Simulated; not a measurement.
# Zone-centre vibrations of AgI

AgI in the cubic space group Fm3̄m; a = 5.899 Å. Zone-centre modes computed with LDA by linear response (a plane-wave cutoff of 420 eV and 10 × 10 × 10 k-points), at the computed lattice constants. Each line is drawn with a width of 4 cm⁻¹, chosen for the plot; the lines are those of transverse modes, and the longitudinal ones of polar modes lie higher.

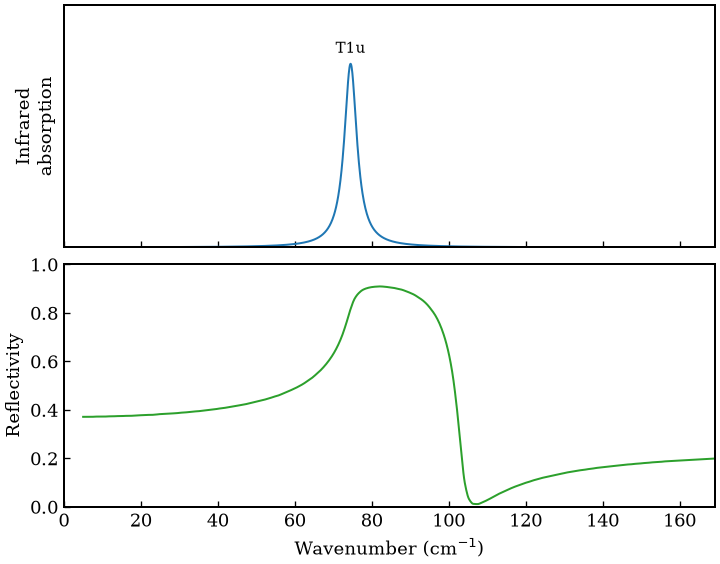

With two atoms in the primitive cell there are 3 optical modes. The two transverse ones lie at 74.5 cm⁻¹; the longitudinal one is lifted by its electric field. The vibrations raise the dielectric constant from 8.76 (electrons alone) to 16.89. By the Lyddane–Sachs–Teller relation the longitudinal partner of the single infrared mode then lies at 103 cm⁻¹. More than 80 % of the light is reflected from about 75 to 95 cm⁻¹: the reststrahlen band. The reflectivity treats each mode as an oscillator whose damping is assumed to be 2 % of its frequency.

The run says nothing on whether this crystal structure is the stable one.

The run (DFPT phonons, LDA, AgI, 2 atoms, k-mesh 10×10×10, cutoff 420 eV) took 58 s on 2 threads of Intel Xeon Platinum 8259CL at 2.50GHz (Skylake/Cascade Lake), shared host.
